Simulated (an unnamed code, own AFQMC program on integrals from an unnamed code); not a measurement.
**WC₂H₆SO₂ (singlet): quantum Monte Carlo beside coupled cluster, def2-SVP**

Aim: compute WC₂H₆SO₂ (singlet) with auxiliary-field quantum Monte Carlo on the same integrals as coupled cluster, and set the energies side by side.

Program: unnamed code, Gaussian basis, and an in-house AFQMC program on its integrals; all values are calculated. Level of theory: def2-SVP, frozen cores. These are calculated values, not measurements.

To be run: CCSD(T) on RHF; PBE (unrestricted); CCSD(T) on RHF; r2SCAN (unrestricted); PBE0 (unrestricted); B3LYP (unrestricted); wB97M-V (unrestricted); B2PLYP (unrestricted); CCSD(T) on RHF; PBE (unrestricted); r2SCAN (unrestricted); PBE0 (unrestricted); B3LYP (unrestricted); wB97M-V (unrestricted); B2PLYP (unrestricted); Phaseless AFQMC, CISD trial on RHF; UHF.

19 further runs of the same task are left out: 3 that didn't finish, 16 set aside as unsound or not needed.

## Step 1: What is computed

The geometry is a PBE0/def2-SVP stationary point (not a proven minimum). No spin-orbit coupling is included. Elements past krypton take def2 core potentials.

12 atoms, charge 0, spin multiplicity 1.

Atoms are counted from 1 here; the program's logs count them from 0.

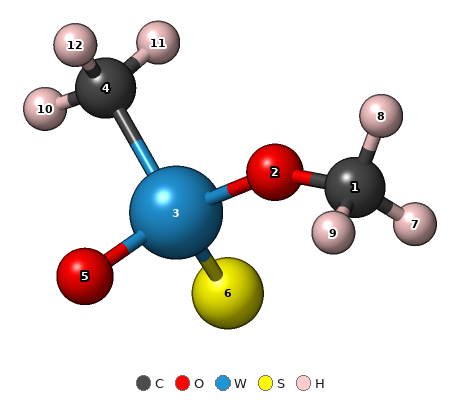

The structure; carbon dark grey, oxygen red, tungsten blue, sulfur yellow, hydrogen pink; atoms are numbered from 1 in the order of the file.

As a file:

```
C    -0.7040   -0.9381    2.1264
O    -0.2541   -0.4477    0.8976
W     0.2778    0.8888   -0.2693
C     0.5961    0.0453   -2.1692
O     1.7720    1.5951    0.1324
S    -1.1893    2.4248   -0.5581
H    -1.6652   -0.4716    2.3966
H    -0.8468   -2.0267    2.0436
H     0.0354   -0.7359    2.9179
H     0.9391    0.8050   -2.8884
H    -0.3352   -0.4064   -2.5475
H     1.3743   -0.7327   -2.0819
```

## Step 2: CCSD(T) on RHF

in.yaml

```yaml
crystal:
  periodic: [false, false, false]
  atoms:
    - {symbol: C, position_ang: [-0.704015, -0.938080, 2.126390]}
    - {symbol: O, position_ang: [-0.254108, -0.447718, 0.897579]}
    - {symbol: W, position_ang: [0.277820, 0.888848, -0.269275]}
    - {symbol: C, position_ang: [0.596058, 0.045319, -2.169237]}
    - {symbol: O, position_ang: [1.772006, 1.595124, 0.132393]}
    - {symbol: S, position_ang: [-1.189305, 2.424847, -0.558134]}
    - {symbol: H, position_ang: [-1.665181, -0.471640, 2.396551]}
    - {symbol: H, position_ang: [-0.846838, -2.026658, 2.043609]}
    - {symbol: H, position_ang: [0.035443, -0.735923, 2.917950]}
    - {symbol: H, position_ang: [0.939064, 0.805009, -2.888427]}
    - {symbol: H, position_ang: [-0.335245, -0.406427, -2.547537]}
    - {symbol: H, position_ang: [1.374301, -0.732701, -2.081864]}
basis:
  gaussian: {orbitals: def2-SVP}
magnetization: {spin_polarized: false}
correlation: {method: ccsd_t, electrons: outside_noble_gas, hamiltonian_folder: ham}
```

The run is started by

```bash
> dft run in.yaml --threads 1 --pin off --events-out ev --progress --plain --max-ram 24576MiB --backend cuda --devices 0, --max-vram 18GiB
```

Log, cut to the lines that bear on the results:

```text
Functional definition: HF
  name "HF"
  cite "Fock, Z. Phys. 61, 126 (1930) doi:10.1007/BF01340294"
  parent pbe
[...]
1334 factors; integrals over basis functions are off by at most 1.4e-3 eV
[...]
mean field -18847.87537003 eV, -692.6466443000 hartree, gradient 3.0e-6 eV, S^2 0.000000; 0 other end points of the search recorded, 0 dependent functions left out
13 core orbitals not correlated: weight in the atoms' cores, before any rotation towards them, 0.982 or more for the frozen orbitals, at most 0.013 for the correlated occupied ones
reference -18847.87537003 eV, -692.6466443000 hartree; 19, 19 occupied and 104, 104 virtual orbitals, 1334 factors
second order -28.41849755 eV of doubles, -0.00000000 eV of singles
cycle   1  -26.51054690 eV  change     1.9e0 eV  update   2.8e-1
[...]
cycle  14  -28.29705994 eV  change    1.6e-5 eV  update   6.1e-6
perturbative correction -1.35510589 eV, -0.0497992230 hartree
Total energy: -18877.52753586 eV, -693.7363412953 hartree
```

Wall time 5.5 s (1 × NVIDIA H100 80GB HBM3 with 1 thread of AMD EPYC 7R13 (Zen 3), shared host); peak host memory 0.79 GiB.

From the report: correlation -29.6522 eV; T1 0.024; largest double amplitude 0.04.

This run also writes the integrals to the folder ham.

## Step 3: PBE (unrestricted)

in.yaml, as its differences from that of step 2:

```diff
@@ -17,3 +17,4 @@
   gaussian: {orbitals: def2-SVP}
-magnetization: {spin_polarized: false}
-correlation: {method: ccsd_t, electrons: outside_noble_gas, hamiltonian_folder: ham}
+magnetization: {spin_polarized: true, initial_magnetization: 0}
+hamiltonian: {xc: {name: PBE}}
+output: {orbitals: {seedname: orbitals}}
```

The run is started by

```bash
> dft run in.yaml --threads 1 --pin off --events-out ev --progress --plain --max-ram 8192MiB --backend cpu
```

Log:

```text
Functional definition: PBE
  name "PBE"
  cite "Perdew, Burke & Ernzerhof, Phys. Rev. Lett. 77, 3865 (1996) doi:10.1103/PhysRevLett.77.3865"
  parent pbe
  parameter kappa = 0.804
  parameter beta = 0.06672455060314922
  exchange = pbe_x(kappa = kappa, mu = beta*pi^2/3)
  correlation = pbe_c(beta = beta)
1462 factors; their error is unknown
mean field evaluation 1: about -18893.2633 eV, gradient 6.8e1 eV
mean field evaluation 2: about -18687.8985 eV, gradient 2.0e2 eV
mean field evaluation 4: about -18910.2915 eV, gradient 2.4e1 eV
mean field evaluation 8: about -18912.4602 eV, gradient 2.9e0 eV
mean field evaluation 16: about -18912.4248 eV, gradient 1.5e-2 eV
mean field -18912.42483159 eV, -695.0187932588 hartree, gradient 4.6e-5 eV, S^2 0.000000; 0 other end points of the search recorded, 0 dependent functions left out
reference -18912.42489700 eV, -695.0187956628 hartree; 32, 32 occupied and 104, 104 virtual orbitals, 1462 factors
Total energy: -18912.42489700 eV, -695.0187956628 hartree
```

It took 7.5 s on 1 thread of AMD EPYC 7R13 (Zen 3), shared host; peak memory 0.73 GiB.

From the report: ⟨S²⟩ of the determinant 0.000 (pure singlet: 0.00).

## Step 4: CCSD(T) on RHF

in.yaml, as its differences from that of step 3:

```diff
@@ -16,5 +16,4 @@
 basis:
-  gaussian: {orbitals: def2-SVP}
-magnetization: {spin_polarized: true, initial_magnetization: 0}
-hamiltonian: {xc: {name: PBE}}
-output: {orbitals: {seedname: orbitals}}
+  gaussian: {orbitals: def2-TZVPP}
+magnetization: {spin_polarized: false}
+correlation: {method: ccsd_t, electrons: outside_noble_gas}
```

The run is started by

```bash
> dft run in.yaml --threads 1 --pin off --events-out ev --progress --plain --max-ram 24576MiB --backend cuda --devices 0, --max-vram 18GiB
```

Log, cut to the lines that bear on the results:

```text
Functional definition: HF
  name "HF"
  cite "Fock, Z. Phys. 61, 126 (1930) doi:10.1007/BF01340294"
  parent pbe
[...]
1870 factors; integrals over basis functions are off by at most 1.2e-3 eV
[...]
mean field -18860.05318465 eV, -693.0941707328 hartree, gradient 1.9e-6 eV, S^2 0.000000; 0 other end points of the search recorded, 0 dependent functions left out
13 core orbitals not correlated: weight in the atoms' cores, before any rotation towards them, 0.980 or more for the frozen orbitals, at most 0.014 for the correlated occupied ones
reference -18860.05318465 eV, -693.0941707328 hartree; 19, 19 occupied and 274, 274 virtual orbitals, 1870 factors
second order -34.83432511 eV of doubles, -0.00000000 eV of singles
cycle   1  -32.51582602 eV  change     2.3e0 eV  update   2.8e-1
[...]
cycle  14  -34.42075499 eV  change    2.7e-5 eV  update   6.8e-6
perturbative correction -2.01774320 eV, -0.0741506949 hartree
Total energy: -18896.49168285 eV, -694.4332608426 hartree
```

Wall time 8 s (1 × NVIDIA H100 80GB HBM3 with 1 thread of AMD EPYC 7R13 (Zen 3), shared host); peak host memory 0.87 GiB.

From the report: correlation -36.4385 eV; T1 0.023; largest double amplitude 0.05.

## Step 5: r2SCAN (unrestricted)

in.yaml, as its differences from that of step 4:

```diff
@@ -16,4 +16,4 @@
 basis:
-  gaussian: {orbitals: def2-TZVPP}
-magnetization: {spin_polarized: false}
-correlation: {method: ccsd_t, electrons: outside_noble_gas}
+  gaussian: {orbitals: def2-SVP}
+magnetization: {spin_polarized: true, initial_magnetization: 0}
+hamiltonian: {xc: {name: r2SCAN}}
```

The run is started by

```bash
> dft run in.yaml --threads 1 --pin off --events-out ev --progress --plain --max-ram 8192MiB --backend cpu
```

Log:

```text
Functional definition: r2SCAN
  name "r2SCAN"
  cite "Furness, Kaplan, Ning, Perdew & Sun, J. Phys. Chem. Lett. 11, 8208 (2020) doi:10.1021/acs.jpclett.0c02405"
  cite "Furness, Kaplan, Ning, Perdew & Sun, J. Phys. Chem. Lett. 11, 9248 (2020) doi:10.1021/acs.jpclett.0c03077"
  parent r2scan
  parameter k0 = 0.174
  parameter k1 = 0.065
  parameter a1 = 4.9479
  exchange = r2scan_x(k0 = k0, k1 = k1, a1 = a1)
  correlation = r2scan_c
1462 factors; their error is unknown
mean field evaluation 1: about -18903.6571 eV, gradient 6.3e1 eV
mean field evaluation 2: about -18733.1477 eV, gradient 1.9e2 eV
mean field evaluation 4: about -18918.1707 eV, gradient 2.2e1 eV
mean field evaluation 8: about -18919.9906 eV, gradient 1.7e0 eV
mean field evaluation 16: about -18919.9334 eV, gradient 3.8e-3 eV
mean field -18919.93337881 eV, -695.2947272799 hartree, gradient 1.3e-5 eV, S^2 0.000000; 0 other end points of the search recorded, 0 dependent functions left out
reference -18919.93340670 eV, -695.2947283047 hartree; 32, 32 occupied and 104, 104 virtual orbitals, 1462 factors
Total energy: -18919.93340670 eV, -695.2947283047 hartree
```

It took 17 s on 1 thread of AMD EPYC 7R13 (Zen 3), shared host; peak memory 0.73 GiB.

From the report: ⟨S²⟩ of the determinant 0.000 (pure singlet: 0.00).

## Step 6: PBE0 (unrestricted)

in.yaml, as its differences from that of step 5:

```diff
@@ -18,2 +18,3 @@
 magnetization: {spin_polarized: true, initial_magnetization: 0}
-hamiltonian: {xc: {name: r2SCAN}}
+hamiltonian: {xc: {name: PBE0}}
+output: {orbitals: {seedname: orbitals}}
```

Launched as before.

Log:

```text
Functional definition: PBE0
  name "PBE0"
  cite "Adamo & Barone, J. Chem. Phys. 110, 6158 (1999) doi:10.1063/1.478522"
  cite "Perdew, Burke & Ernzerhof, Phys. Rev. Lett. 77, 3865 (1996) doi:10.1103/PhysRevLett.77.3865"
  parent pbe
  parameter a = 0.25
  parameter kappa = 0.804
  parameter beta = 0.06672455060314922
  exchange = (1 - a)*pbe_x(kappa = kappa, mu = beta*pi^2/3) + a*exact_x
  correlation = pbe_c(beta = beta)
1334 factors; integrals over basis functions are off by at most 1.4e-3 eV
mean field evaluation 1: about -18897.5537 eV, gradient 5.8e1 eV
mean field evaluation 2: about -18789.9171 eV, gradient 1.7e2 eV
mean field evaluation 4: about -18910.4214 eV, gradient 1.5e1 eV
mean field evaluation 8: about -18911.2386 eV, gradient 8.5e-1 eV
mean field evaluation 16: about -18911.5151 eV, gradient 1.3e-3 eV
mean field -18911.51514597 eV, -694.9853629292 hartree, gradient 2.9e-5 eV, S^2 0.000000; 0 other end points of the search recorded, 0 dependent functions left out
reference -18911.51519525 eV, -694.9853647402 hartree; 32, 32 occupied and 104, 104 virtual orbitals, 1334 factors
Total energy: -18911.51519525 eV, -694.9853647402 hartree
```

Run time: 11 s. Hardware: 1 thread of AMD EPYC 7R13 (Zen 3), shared host; peak memory 0.73 GiB.

From the report: ⟨S²⟩ of the determinant 0.000 (pure singlet: 0.00).

## Step 7: B3LYP (unrestricted)

in.yaml, as its differences from that of step 6:

```diff
@@ -18,3 +18,2 @@
 magnetization: {spin_polarized: true, initial_magnetization: 0}
-hamiltonian: {xc: {name: PBE0}}
-output: {orbitals: {seedname: orbitals}}
+hamiltonian: {xc: {name: B3LYP}}
```

Same command.

Log, cut to the lines that bear on the results:

```text
Functional definition: B3LYP
  name "B3LYP"
  cite "Stephens, Devlin, Chabalowski & Frisch, J. Phys. Chem. 98, 11623 (1994) doi:10.1021/j100096a001"
  cite "Becke, Phys. Rev. A 38, 3098 (1988) doi:10.1103/PhysRevA.38.3098"
  cite "Lee, Yang & Parr, Phys. Rev. B 37, 785 (1988) doi:10.1103/PhysRevB.37.785"
  cite "Vosko, Wilk & Nusair, Can. J. Phys. 58, 1200 (1980) doi:10.1139/p80-159"
[...]
1334 factors; integrals over basis functions are off by at most 1.4e-3 eV
[...]
mean field -18923.83547061 eV, -695.4381265084 hartree, gradient 3.0e-5 eV, S^2 0.000000; 0 other end points of the search recorded, 0 dependent functions left out
reference -18923.83580174 eV, -695.4381386772 hartree; 32, 32 occupied and 104, 104 virtual orbitals, 1334 factors
Total energy: -18923.83580174 eV, -695.4381386772 hartree
```

Run time: 10 s. Hardware: 1 thread of AMD EPYC 7R13 (Zen 3), shared host; peak memory 0.73 GiB.

From the report: ⟨S²⟩ of the determinant 0.000 (pure singlet: 0.00).

## Step 8: wB97M-V (unrestricted)

in.yaml, as its differences from that of step 7:

```diff
@@ -18,2 +18,3 @@
 magnetization: {spin_polarized: true, initial_magnetization: 0}
-hamiltonian: {xc: {name: B3LYP}}
+hamiltonian: {xc: {name: wB97M-V}}
+output: {orbitals: {seedname: orbitals}}
```

Same command.

Log, cut to the lines that bear on the results:

```text
Functional definition: wB97M-V
  name "wB97M-V"
  cite "Mardirossian & Head-Gordon, J. Chem. Phys. 144, 214110 (2016) doi:10.1063/1.4952647"
  cite "Becke, J. Chem. Phys. 107, 8554 (1997) doi:10.1063/1.475007"
  cite "Vydrov & Van Voorhis, J. Chem. Phys. 133, 244103 (2010) doi:10.1063/1.3521275"
  # Of w^i u^j: cxij and so on, Table III.
[...]
  gx(w, u) = 1 - cx + cx01*u + cx10*w
  gss(w, u) = css00 + css04*u^4 + css10*w + css20*w^2 + css43*w^4*u^3
  gos(w, u) = cos00 + cos10*w + (cos20 + cos21*u)*w^2 + (cos60 + cos61*u)*w^6
[...]
      + integral(e_c_pw_mod_opposite_spin*gos(b97_w_opposite, b97_u_opposite)) + vv10(b, c)
1334 factors; integrals over basis functions are off by at most 1.4e-3 eV
348 factors; integrals over basis functions are off by at most 2.5e-5 eV
[...]
mean field -18916.60176580 eV, -695.1722927599 hartree, gradient 4.8e-5 eV, S^2 0.000000; 0 other end points of the search recorded, 0 dependent functions left out
reference -18916.60184189 eV, -695.1722955563 hartree; 32, 32 occupied and 104, 104 virtual orbitals, 1334 factors
Total energy: -18916.60184189 eV, -695.1722955563 hartree
```

Wall time 38 s (1 thread of AMD EPYC 7R13 (Zen 3), shared host); peak memory 0.85 GiB.

From the report: ⟨S²⟩ of the determinant 0.000 (pure singlet: 0.00).

## Step 9: B2PLYP (unrestricted)

in.yaml, as its differences from that of step 8:

```diff
@@ -18,3 +18,3 @@
 magnetization: {spin_polarized: true, initial_magnetization: 0}
-hamiltonian: {xc: {name: wB97M-V}}
-output: {orbitals: {seedname: orbitals}}
+hamiltonian: {xc: {name: B2PLYP}}
+correlation: {electrons: outside_noble_gas}
```

The command is unchanged.

Log, cut to the lines that bear on the results:

```text
Functional definition: B2PLYP
  name "B2PLYP"
  cite "Grimme, J. Chem. Phys. 124, 034108 (2006) doi:10.1063/1.2148954"
  cite "Becke, Phys. Rev. A 38, 3098 (1988) doi:10.1103/PhysRevA.38.3098"
  cite "Lee, Yang & Parr, Phys. Rev. B 37, 785 (1988) doi:10.1103/PhysRevB.37.785"
[...]
1334 factors; integrals over basis functions are off by at most 1.4e-3 eV
[...]
mean field -18897.67780560 eV, -694.4768500498 hartree, gradient 1.9e-6 eV, S^2 0.000000; 0 other end points of the search recorded, 0 dependent functions left out
13 core orbitals not correlated: weight in the atoms' cores, before any rotation towards them, 0.986 or more for the frozen orbitals, at most 0.010 for the correlated occupied ones
reference -18897.67801548 eV, -694.4768577626 hartree; 19, 19 occupied and 104, 104 virtual orbitals, 1334 factors
second order -36.31577458 eV of doubles, -0.00000000 eV of singles
Total energy: -18907.48327461 eV, -694.8371943896 hartree
```

Run time: 14 s. Hardware: 1 thread of AMD EPYC 7R13 (Zen 3), shared host; peak memory 0.73 GiB.

From the report: ⟨S²⟩ of the determinant 0.000 (pure singlet: 0.00).

## Step 10: CCSD(T) on RHF

in.yaml, as its differences from that of step 9:

```diff
@@ -16,5 +16,4 @@
 basis:
-  gaussian: {orbitals: def2-SVP}
-magnetization: {spin_polarized: true, initial_magnetization: 0}
-hamiltonian: {xc: {name: B2PLYP}}
-correlation: {electrons: outside_noble_gas}
+  gaussian: {orbitals: "def2-QZVPP.json"}
+magnetization: {spin_polarized: false}
+correlation: {method: ccsd_t, electrons: outside_noble_gas}
```

The run is started by

```bash
> dft run in.yaml --threads 1 --pin off --events-out ev --progress --plain --max-ram 24576MiB --backend cuda --devices 0, --max-vram 18GiB
```

Log, cut to the lines that bear on the results:

```text
Functional definition: HF
  name "HF"
  cite "Fock, Z. Phys. 61, 126 (1930) doi:10.1007/BF01340294"
  parent pbe
[...]
3380 factors; integrals over basis functions are off by at most 8.6e-4 eV
[...]
mean field -18860.67878549 eV, -693.1171611393 hartree, gradient 2.4e-6 eV, S^2 0.000000; 1 other end points of the search recorded, 0 dependent functions left out
13 core orbitals not correlated: weight in the atoms' cores, before any rotation towards them, 0.981 or more for the frozen orbitals, at most 0.014 for the correlated occupied ones
reference -18860.67878549 eV, -693.1171611393 hartree; 19, 19 occupied and 527, 527 virtual orbitals, 3380 factors
second order -37.13950230 eV of doubles, -0.00000000 eV of singles
cycle   1  -34.42165679 eV  change     2.7e0 eV  update   2.8e-1
[...]
cycle  14  -36.36092450 eV  change    3.0e-5 eV  update   6.7e-6
perturbative correction -2.20271878 eV, -0.0809484219 hartree
Total energy: -18899.24242876 eV, -694.5343488902 hartree
```

It took 4.5 min on 1 × NVIDIA H100 80GB HBM3 with 1 thread of AMD EPYC 7R13 (Zen 3), shared host; peak host memory 3.4 GiB.

From the report: correlation -38.5636 eV; T1 0.022; largest double amplitude 0.04.

## Step 11: PBE (unrestricted)

in.yaml, as its differences from that of step 10:

```diff
@@ -16,4 +16,5 @@
 basis:
-  gaussian: {orbitals: "def2-QZVPP.json"}
-magnetization: {spin_polarized: false}
-correlation: {method: ccsd_t, electrons: outside_noble_gas}
+  gaussian: {orbitals: def2-TZVP}
+magnetization: {spin_polarized: true, initial_magnetization: 0}
+hamiltonian: {xc: {name: PBE}}
+output: {orbitals: {seedname: orbitals}}
```

Launched as before.

Log:

```text
Functional definition: PBE
  name "PBE"
  cite "Perdew, Burke & Ernzerhof, Phys. Rev. Lett. 77, 3865 (1996) doi:10.1103/PhysRevLett.77.3865"
  parent pbe
  parameter kappa = 0.804
  parameter beta = 0.06672455060314922
  exchange = pbe_x(kappa = kappa, mu = beta*pi^2/3)
  correlation = pbe_c(beta = beta)
1511 factors; their error is unknown
mean field evaluation 1: about -18900.4504 eV, gradient 7.8e1 eV
mean field evaluation 2: about -18654.8173 eV, gradient 2.2e2 eV
mean field evaluation 4: about -18921.1807 eV, gradient 2.7e1 eV
mean field evaluation 8: about -18923.9115 eV, gradient 2.6e0 eV
mean field evaluation 16: about -18923.9133 eV, gradient 4.5e-2 eV
mean field -18923.91327474 eV, -695.4409857577 hartree, gradient 6.4e-6 eV, S^2 0.000000; 0 other end points of the search recorded, 0 dependent functions left out
reference -18923.91332172 eV, -695.4409874840 hartree; 32, 32 occupied and 205, 205 virtual orbitals, 1511 factors
Total energy: -18923.91332172 eV, -695.4409874840 hartree
```

Run time: 4.2 s. Hardware: 1 × NVIDIA H100 80GB HBM3 with 1 thread of AMD EPYC 7R13 (Zen 3), shared host; peak host memory 0.86 GiB.

From the report: ⟨S²⟩ of the determinant 0.000 (pure singlet: 0.00).

## Step 12: r2SCAN (unrestricted)

in.yaml, as its differences from that of step 11:

```diff
@@ -18,3 +18,2 @@
 magnetization: {spin_polarized: true, initial_magnetization: 0}
-hamiltonian: {xc: {name: PBE}}
-output: {orbitals: {seedname: orbitals}}
+hamiltonian: {xc: {name: r2SCAN}}
```

Launched as before.

Log:

```text
Functional definition: r2SCAN
  name "r2SCAN"
  cite "Furness, Kaplan, Ning, Perdew & Sun, J. Phys. Chem. Lett. 11, 8208 (2020) doi:10.1021/acs.jpclett.0c02405"
  cite "Furness, Kaplan, Ning, Perdew & Sun, J. Phys. Chem. Lett. 11, 9248 (2020) doi:10.1021/acs.jpclett.0c03077"
  parent r2scan
  parameter k0 = 0.174
  parameter k1 = 0.065
  parameter a1 = 4.9479
  exchange = r2scan_x(k0 = k0, k1 = k1, a1 = a1)
  correlation = r2scan_c
1511 factors; their error is unknown
mean field evaluation 1: about -18911.6692 eV, gradient 7.2e1 eV
mean field evaluation 2: about -18727.0556 eV, gradient 2.1e2 eV
mean field evaluation 4: about -18928.1057 eV, gradient 3.0e1 eV
mean field evaluation 8: about -18931.5189 eV, gradient 2.5e0 eV
mean field evaluation 16: about -18931.5176 eV, gradient 7.8e-3 eV
mean field -18931.51762397 eV, -695.7204404372 hartree, gradient 5.0e-5 eV, S^2 0.000000; 0 other end points of the search recorded, 0 dependent functions left out
reference -18931.51764011 eV, -695.7204410306 hartree; 32, 32 occupied and 205, 205 virtual orbitals, 1511 factors
Total energy: -18931.51764011 eV, -695.7204410306 hartree
```

It took 4.1 s on 1 × NVIDIA H100 80GB HBM3 with 1 thread of AMD EPYC 7R13 (Zen 3), shared host; peak host memory 0.96 GiB.

From the report: ⟨S²⟩ of the determinant 0.000 (pure singlet: 0.00).

## Step 13: PBE0 (unrestricted)

in.yaml, as its differences from that of step 12:

```diff
@@ -18,2 +18,3 @@
 magnetization: {spin_polarized: true, initial_magnetization: 0}
-hamiltonian: {xc: {name: r2SCAN}}
+hamiltonian: {xc: {name: PBE0}}
+output: {orbitals: {seedname: orbitals}}
```

Same command.

Log:

```text
Functional definition: PBE0
  name "PBE0"
  cite "Adamo & Barone, J. Chem. Phys. 110, 6158 (1999) doi:10.1063/1.478522"
  cite "Perdew, Burke & Ernzerhof, Phys. Rev. Lett. 77, 3865 (1996) doi:10.1103/PhysRevLett.77.3865"
  parent pbe
  parameter a = 0.25
  parameter kappa = 0.804
  parameter beta = 0.06672455060314922
  exchange = (1 - a)*pbe_x(kappa = kappa, mu = beta*pi^2/3) + a*exact_x
  correlation = pbe_c(beta = beta)
1597 factors; their error is unknown
mean field evaluation 1: about -18906.8188 eV, gradient 6.6e1 eV
mean field evaluation 2: about -18793.3566 eV, gradient 1.8e2 eV
mean field evaluation 4: about -18921.7626 eV, gradient 1.8e1 eV
mean field evaluation 8: about -18922.9691 eV, gradient 3.9e-1 eV
mean field evaluation 16: about -18923.0003 eV, gradient 4.2e-4 eV
mean field -18923.00026502 eV, -695.4074332692 hartree, gradient 4.9e-5 eV, S^2 0.000000; 0 other end points of the search recorded, 0 dependent functions left out
reference -18923.00029933 eV, -695.4074345301 hartree; 32, 32 occupied and 205, 205 virtual orbitals, 1597 factors
Total energy: -18923.00029933 eV, -695.4074345301 hartree
```

It took 7.5 s on 1 × NVIDIA H100 80GB HBM3 with 1 thread of AMD EPYC 7R13 (Zen 3), shared host; peak host memory 0.87 GiB.

From the report: ⟨S²⟩ of the determinant 0.000 (pure singlet: 0.00).

[end of part 1 of 2]
